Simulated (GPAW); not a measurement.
# Dielectric function and optical constants of CaRu2N2

Aim: the dielectric function of CaRu2N2, and the optical constants that follow from it.

Calculated with GPAW 26.7.0; DFT, revPBE, plane-wave PAW (GPAW data sets), scalar-relativistic, RPA, optical limit.

### Step 1. The structure

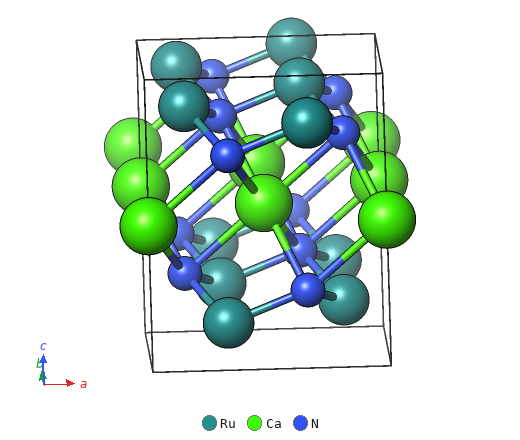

The cell as given, slightly off an axis (ruthenium teal, calcium green, nitrogen blue). 1×2×1 cells are drawn. This picture shows the conventional cell, with its axes. Some periodic images of atoms are drawn too.

### Step 2. Ground state

The self-consistent density comes first; it also tells whether there is a gap, which decides the occupations and the need for a Drude term.

This step: DFT, revPBE, plane-wave PAW (GPAW data sets), scalar-relativistic, ground state (GPAW 26.7.0).

Input file gs.py:

```python
from ase import Atoms
from ase.dft.bandgap import bandgap
from gpaw import GPAW, PW, FermiDirac

atoms = Atoms(['Ru', 'Ru', 'Ca', 'N', 'N'],
              cell=[[2.774664013100, -1.609945883300, 0.000000000000],
                    [2.774664013100, 1.609945883300, 0.000000000000],
                    [-0.120273202900, 0.000000000000, 7.102089015500]],
              scaled_positions=[[0.677061500000, 0.677061500000, 0.837905000000],
                                [0.322938500000, 0.322938500000, 0.162095000000],
                                [0.000000000000, 0.000000000000, 0.500000000000],
                                [0.659994500000, 0.659994500000, 0.266859000000],
                                [0.340005500000, 0.340005500000, 0.733141000000]],
              pbc=[True, True, True])
atoms.calc = GPAW(mode=PW(450), xc='revPBE', kpts={'size': (8, 8, 3), 'gamma': True},
                  occupations=FermiDirac(0.05), maxiter=150, txt='gs.txt')
print('energy (eV)', atoms.get_potential_energy())
print('Fermi level (eV)', atoms.calc.get_fermi_level())
print('valence electrons', atoms.calc.get_number_of_electrons())
print('gap (eV)', bandgap(atoms.calc, output=None)[0])
print('direct gap (eV)', bandgap(atoms.calc, direct=True, output=None)[0])
atoms.calc.write('gs.gpw')
```

Started as:

```bash
$ OMP_NUM_THREADS=1 python gs.py
```

Numbers of over 12 decimals in the logs are rounded to 6 here.

Log:

```text
__  _  _
 | _ |_)|_||  |
 |__||  | ||/\| - 26.7.0

Versions:
  Python: 3.12.14
  ASE:    3.29.0
  Numpy:  2.5.5
  Scipy:  1.18.1
  Libxc:  7.0.0

Input parameters:
  mode=PW(ecut=450.000000),
  kpts=MonkhorstPack(size=(8, 8, 3), gamma=True),
  maxiter=150,
  occupations=Occupations(name='fermi-dirac', width=0.05, fixmagmom=False),
  xc=XC(name='revPBE')

Diagonalizing LCAO Hamiltonian
Converting LCAO to pw mode

            N   Ru

       Ca

           Ru   N

Atoms  # Å, Bohr magnetons
|   | symbol |         x |         y |        z |    initial magnetic moments |
| 0 |     Ru |  3.656459 |  0.000000 | 5.950876 | ( 0.0000,  0.0000,  0.0000) |
| 1 |     Ru |  1.772596 |  0.000000 | 1.151213 | ( 0.0000,  0.0000,  0.0000) |
| 2 |     Ca | -0.060137 |  0.000000 | 3.551045 | ( 0.0000,  0.0000,  0.0000) |
| 3 |      N |  3.630430 | -0.000000 | 1.895256 | ( 0.0000,  0.0000,  0.0000) |
| 4 |      N |  1.798625 |  0.000000 | 5.206833 | ( 0.0000,  0.0000,  0.0000) |

Unit cell  # Å
| periodic |         x |         y |        z |  lengths |    angles |
|      yes |  2.774664 | -1.609946 | 0.000000 | 3.207910 | 90.839164 |
|      yes |  2.774664 |  1.609946 | 0.000000 | 3.207910 | 90.839164 |
|      yes | -0.120273 |  0.000000 | 7.102089 | 7.103107 | 60.247266 |

Number of symmetries: 4
Symmetry operations  # r_c * U_cc + t_c -> r_c
|   | kind |            matrix            |
| 0 |  E   |  1, 0, 0,  0, 1, 0,  0, 0, 1 |
| 1 |  σ   |  0, 1, 0,  1, 0, 0,  0, 0, 1 |
| 2 |  C2  |  0,-1, 0, -1, 0, 0,  0, 0,-1 |
| 3 |  i   | -1, 0, 0,  0,-1, 0,  0, 0,-1 |

BZ-sampling:
  Number of BZ points: 192
  Number of IBZ points: 57

  Monkhorst-Pack size: [8, 8, 3]
  Monkhorst-Pack shift: [0.0625, 0.0625, 0.0]

K-points  # in reciprocal-cell coordinates
|     |                                coordinates |     weight |
|   0 | (  0.00000000,   0.00000000,   0.00000000) | 0.00520833 |
|   1 | (  0.00000000,   0.00000000,   0.33333333) | 0.01041667 |
|   2 | (  0.12500000,  -0.12500000,   0.00000000) | 0.01041667 |
|   3 | (  0.12500000,  -0.12500000,   0.33333333) | 0.02083333 |
|   4 | (  0.12500000,   0.00000000,  -0.33333333) | 0.02083333 |
|   5 | (  0.12500000,   0.00000000,   0.00000000) | 0.02083333 |
|   6 | (  0.12500000,   0.00000000,   0.33333333) | 0.02083333 |
|   7 | (  0.12500000,   0.12500000,  -0.33333333) | 0.01041667 |
|   8 | (  0.12500000,   0.12500000,   0.00000000) | 0.01041667 |
|   9 | (  0.12500000,   0.12500000,   0.33333333) | 0.01041667 |
| ... |                                            |            |
|  56 | (  0.50000000,   0.50000000,   0.33333333) | 0.01041667 |

Plane wave coefficients: 1403
Cutoff: 450.000000 eV

Spin-components: 1 (collinear spins)
Bands:           36
Projectors:      27
Spin-degeneracy: 2
Datatype:        complex128

Parallelization:
  kpt:    1
  domain: 1
  band:   1

Density:
  Valence electrons: 52.0
  Components: 1
  Grid points: [16 16 35]
  Charge: 0.0  # |e|

Potential:
  Grid points: [16 16 35]

species:
  Ru:
    name:    Ruthenium
    id:
    Z:       44.0
    valence: 16
    core:    28
    charge:  0.0  # [|e|]
    compensation charges:
      type: gauss
      rc: 0.39  # [Å]
      lmax: 2
    cutoffs:
      filter: 2.16  # [Å]
      core: 1.30  # [Å]
    projectors
    | kind |    occ | energy [eV] | rcut [Å] |
    |   4s |  2.000 |     -76.253 |    1.281 |
    |   5s |  1.000 |      -4.137 |    1.281 |
    |   4p |  6.000 |     -46.367 |    1.286 |
    |   5p |  0.000 |      -0.879 |    1.286 |
    |   4d |  7.000 |      -5.145 |    1.254 |
    |    d |        |      22.067 |    1.254 |

    Using partial waves for Ru as LCAO basis

  Ca:
    name:    Calcium
    id:
    Z:       20.0
    valence: 10
    core:    10
    charge:  0.0  # [|e|]
    compensation charges:
      type: gauss
      rc: 0.37  # [Å]
      lmax: 2
    cutoffs:
      filter: 2.10  # [Å]
      core: 1.17  # [Å]
    projectors
    | kind |    occ | energy [eV] | rcut [Å] |
    |   3s |  2.000 |     -47.158 |    1.175 |
    |   4s |  2.000 |      -3.737 |    1.175 |
    |   3p |  6.000 |     -28.037 |    1.154 |
    |    p |        |      -0.826 |    1.154 |
    |    d |        |       0.000 |    0.937 |

    Using partial waves for Ca as LCAO basis

  N:
    name:    Nitrogen
    id:
    Z:       7.0
    valence: 5
    core:    2
    charge:  0.0  # [|e|]
    compensation charges:
      type: gauss
      rc: 0.18  # [Å]
      lmax: 2
    cutoffs:
      filter: 1.11  # [Å]
      core: 0.96  # [Å]
    projectors
    | kind |    occ | energy [eV] | rcut [Å] |
    |   2s |  2.000 |     -18.619 |    0.603 |
    |   2p |  3.000 |      -7.035 |    0.529 |
    |    s |        |       8.592 |    0.603 |
    |    p |        |      20.177 |    0.529 |
    |    d |        |       0.000 |    0.577 |

    Using partial waves for N as LCAO basis

Reference energy: -267982.162172  # eV

eigensolver:
  PPCG
  Converge bands: occupied
  niter=2

density mixing:
  MSR1-Mixer
  Pratt-step length: 0.05
  Maximum mixing coefficient: 0.75
  Old densities: 10
  SVD Regularization: 0.005
  Good broyden scale: 1.0
  Trust region scale: 1.0
  Backstep threshold: 4.0
  History deletion threshold: 6.0
  Fourier metric: weight=20.0, sigma=0.015

occupation numbers:
  Fermi-Dirac:
    width: 0.0500  # eV

poisson solver:
  ecut: 3600.000000  # eV

xc functional:
  name: revPBE with 2 nearest neighbor stencil

convergence criteria:
- Maximum [total energy] change in last 3 cyles: 0.0005 eV / valence electron
- Maximum integral of absolute [dens]ity change: 0.0001 electrons / valence electron
- Maximum integral of absolute [eigenst]ate change: 4e-08 eV^2 / valence electron
maximum number of iterations: 150

SCF iterations
|iter     |      energy | eigst |  dens |
|iter:   1||  -38.968611 | +0.51 |       |
|iter:   2||  -37.615739 | -0.74 | -0.98 |
|iter:   3||  -46.884582 | +0.16 | -1.04 |
|iter:   4||  -34.420517 | -0.34 | -0.87 |
|iter:   5||  -34.351147 | -1.72 | -1.57 |
|iter:   6||  -34.325818 | -2.18 | -1.84 |
|iter:   7||  -34.312152 | -2.88 | -2.11 |
|iter:   8||  -34.310220c| -3.62 | -2.60 |
|iter:   9||  -34.310129c| -5.34 | -3.19 |
|iter:  10||  -34.310142c| -5.79 | -3.69 |
|iter:  11||  -34.310138c| -7.22 | -4.25c|
|iter:  12||  -34.310137c| -7.78c| -4.94c|

Converged in 12 steps
SCF loop duration: 85.277 s (7.106 s/step)
Energy contributions relative to reference atoms: (reference = -267982.162172)

Energy contributions:
  Kinetic:           7.729471
  Coulomb:          -9.245204
  Zero:             -1.455944
  External:          0.000000
  Xc:              -31.330041
  Entropy:          -0.016837
  Spinorbit:         0.000000
  ----------------------------
  Free energy:     -34.318556
  Extrapolated:    -34.310137

dipole moment: (-18.281645, 0.000000, 0.000003)  # |e|*Ang

Fermi level: 10.146
Eigenvalues  # (at kpt = [0.000, 0.000, 0.000])
| band index |      eig [eV] | occ [0-2] |
|          0 |       -62.615 |     2.000 |
|        ... |               |           |
|         17 |         4.285 |     2.000 |
|         18 |         4.302 |     2.000 |
|         19 |         4.731 |     2.000 |
|         20 |         7.659 |     2.000 |
|         21 |         8.015 |     2.000 |
|         22 |         8.243 |     2.000 |
|         23 |         9.461 |     2.000 |
|         24 |         9.549 |     2.000 |
|         25 |        11.541 |     0.000 |
|         26 |        11.714 |     0.000 |
|         27 |        12.919 |     0.000 |
|         28 |        12.964 |     0.000 |
|         29 |        13.071 |     0.000 |
|         30 |        13.243 |     0.000 |
|         31 |        13.346 |     0.000 |
|         32 |        15.106 |     0.000 |
|        ... |               |           |
|         35 |        17.002 |     0.000 |

No gap
No difference between direct/indirect transitions

--- standard output ---
energy (eV) -34.310137
Fermi level (eV) 10.145514
valence electrons 52.0
gap (eV) 0.0
direct gap (eV) 0.0
```

The job ended after 96 s (1 thread of Intel Xeon Platinum 8259CL at 2.50GHz (Skylake/Cascade Lake), shared host; peak memory 0.21 GiB).

This step gave:

| Item | Value |
| --- | --- |
| energy | -34.31 eV |
| Fermi energy | 10.15 eV |
| electrons | 52 |

There are states at the Fermi level within the smearing, so the occupations stay smeared and the carriers get a Drude term.

### Step 3. Bands for the response

The response needs many more empty bands than the density does.

This step: DFT, revPBE, plane-wave PAW (GPAW data sets), scalar-relativistic, bands at fixed density (GPAW 26.7.0).

Input file nscf.py:

```python
from ase.dft.bandgap import bandgap
from gpaw import GPAW, FermiDirac

calc = GPAW('gs.gpw').fixed_density(kpts={'size': (12, 12, 6), 'gamma': True}, nbands=55, convergence={'bands': 49},
                                    occupations=FermiDirac(0.05), txt='nscf.txt')
print('gap (eV)', bandgap(calc, output=None)[0])
print('direct gap (eV)', bandgap(calc, direct=True, output=None)[0])
print('top band over the Fermi level (eV)', min(calc.get_eigenvalues(kpt=k)[48] for k in range(len(calc.get_ibz_k_points()))) - calc.get_fermi_level())
calc.write('full.gpw', mode='all')
```

Started as:

```bash
$ OMP_NUM_THREADS=1 python nscf.py
```

Log:

```text
Diagonalizing LCAO Hamiltonian
Converting LCAO to pw mode
convergence criteria:
- Maximum integral of absolute [eigenst]ate change: 4e-08 eV^2 / valence electron
maximum number of iterations: 150

SCF iterations
|iter     |      energy | eigst |  dens |
|iter:   1||             | +2.63 |       |
|iter:   2||             | +1.53 |       |
|iter:   3||             | +0.12 |       |
|iter:   4||             | -1.20 |       |
|iter:   5||             | -2.29 |       |
|iter:   6||             | -3.42 |       |
|iter:   7||             | -4.50 |       |
|iter:   8||             | -5.62 |       |
|iter:   9||             | -6.72 |       |
|iter:  10||             | -7.53c|       |
SCF steps: 10
  __  _  _
 | _ |_)|_||  |
 |__||  | ||/\| - 26.7.0

Versions:
  Python: 3.12.14
  ASE:    3.29.0
  Numpy:  2.5.5
  Scipy:  1.18.1
  Libxc:  7.0.0

Input parameters:
  mode=PW(ecut=450.000000),
  convergence={'bands': 49},
  gpts=array([16, 16, 35]),
  kpts=MonkhorstPack(size=(12, 12, 6), gamma=True),
  maxiter=150,
  nbands=55,
  occupations=Occupations(name='fermi-dirac', width=0.05, fixmagmom=False),
  parallel={},
  xc=XC(name='revPBE')

--- standard output ---
gap (eV) 0.0
direct gap (eV) 0.0
top band over the Fermi level (eV) 18.820508
```

The job ended after 6.8 min (1 thread; peak memory 0.56 GiB).

### Step 4. Dielectric function, RPA

Transitions between filled and empty bands, summed over the zone, give the optical response, so mesh, band count and broadening shape it.

The induced potential is part of this response.

This step: DFT, revPBE, plane-wave PAW (GPAW data sets), scalar-relativistic, RPA, optical limit (GPAW 26.7.0).

Input file df.py:

```python
from gpaw.response.df import DielectricFunction

df = DielectricFunction('full.gpw', frequencies={'type': 'nonlinear', 'domega0': 0.03, 'omega2': 8},
                        ecut=80,
                        eta=0.1,
                        nbands=49,
                        rate=0.1,
                        txt='df.txt')
for direction in ['x', 'y', 'z']:
    df.get_dielectric_function(xc='RPA', direction=direction, filename=f'df_{direction}.csv')
```

Started as:

```bash
$ OMP_NUM_THREADS=1 python df.py
```

Log:

```text
Using integrator: PointIntegrator
NonLinearFrequencyDescriptor(from 0.000 to 93.938 eV, 535 points)
Nonperiodic BCs:  [False False False]
Using integrator: PointIntegrator
NonLinearFrequencyDescriptor(from 0.000 to 93.938 eV, 535 points)
Nonperiodic BCs:  [False False False]
Using integrator: PointIntegrator

Calculating chi0 body with:
    Ground state adapter containing:
    Number of spins: 1
    Number of kpoints: 864
    Number of irreducible kpoints: 242
    Number of completely occupied states: 23
    Number of partially occupied states: 28

    Linear response parametrization:
    q_c: [0.0, 0.0, 0.0]
    Number of frequency points: 535
    Planewave cutoff: 80.0
    Number of bands: 49
    Number of planewaves: 101
    Broadening (eta): 0.1

Integrating chi0 body.

Symmetries of q_c:
    Direct symmetries (Uq -> q): 4
    Indirect symmetries (TUq -> q): 0
In total 4 allowed symmetries.

242 groups of equivalent kpoints. 71.990741% reduction.

Integral kind: spectral function

Calculating chi0 optical extensions with:
    Ground state adapter containing:
    Number of spins: 1
    Number of kpoints: 864
    Number of irreducible kpoints: 242
    Number of completely occupied states: 23
    Number of partially occupied states: 28

    Linear response parametrization:
    Number of frequency points: 535
    Planewave cutoff: 80.0
    Number of bands: 49
    Number of planewaves: 101
    Broadening (eta): 0.1
Integrating chi0 head and wings.

Symmetries of q_c:
    Direct symmetries (Uq -> q): 4
    Indirect symmetries (TUq -> q): 0
In total 4 allowed symmetries.

242 groups of equivalent kpoints. 71.990741% reduction.

Integral kind: spectral function wings

Calculating drude chi0 with:
    Number of frequency points:535
    Plasma frequency decay rate: 0.1 eV

    Ground state adapter containing:
    Number of spins: 1
    Number of kpoints: 864
    Number of irreducible kpoints: 242
    Number of completely occupied states: 23
    Number of partially occupied states: 28

Symmetries of q_c:
    Direct symmetries (Uq -> q): 4
    Indirect symmetries (TUq -> q): 0
In total 4 allowed symmetries.

242 groups of equivalent kpoints. 71.990741% reduction.

Integral kind: intraband
Plasma frequency:
[[3.69-0.j   0.  +0.j   0.  -0.57j]
 [0.  +0.j   3.4 +0.j   0.  +0.j  ]
 [0.  -0.57j 0.  +0.j   3.04-0.j  ]]
```

Run time: 2.3 min. Hardware: 1 thread; peak memory 0.54 GiB.

The Im ε has structure finer than the step of the table below, so its rows give means over 2 eV, whole bins alone (the curve runs from 0.305 to 18.7 eV). Peaks (eV: height): E ∥ z 4.2: 7.91, 6.3: 5.79, 8.8: 4.73, 11.0: 4.21.

Sum at mesh points, not converged in k. Table of Im ε by photon energy; means over each step:

| photon energy (eV) | E ∥ x | E ∥ y | E ∥ z |
| --- | --- | --- | --- |
| 2 | 20.7 | 21.3 | 7.26 |
| 4 | 8.87 | 9.37 | 5.11 |
| 6 | 4.72 | 4.73 | 5.24 |
| 8 | 3.51 | 3.43 | 4.31 |
| 10 | 2.50 | 2.57 | 3.60 |
| 12 | 2.17 | 2.22 | 2.37 |
| 14 | 1.31 | 1.28 | 0.959 |
| 16 | 1.15 | 1.14 | 1.14 |

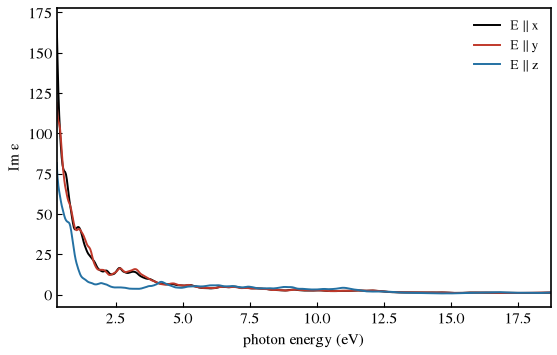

Im ε against photon energy.

[end of part 1 of 2]

[Machine, clock and banner lines and Python warnings are left out of the logs.]

[Logs are printed without paths, hosts, clocks, repeated set-up lines and the standing remarks that a program may print on its own settings, such as how far it seeks lower states.]

[Hosts, paths, dates, database ids (printed as entryN), source tags and the programs' standing remarks are cut or masked in the printed files.]
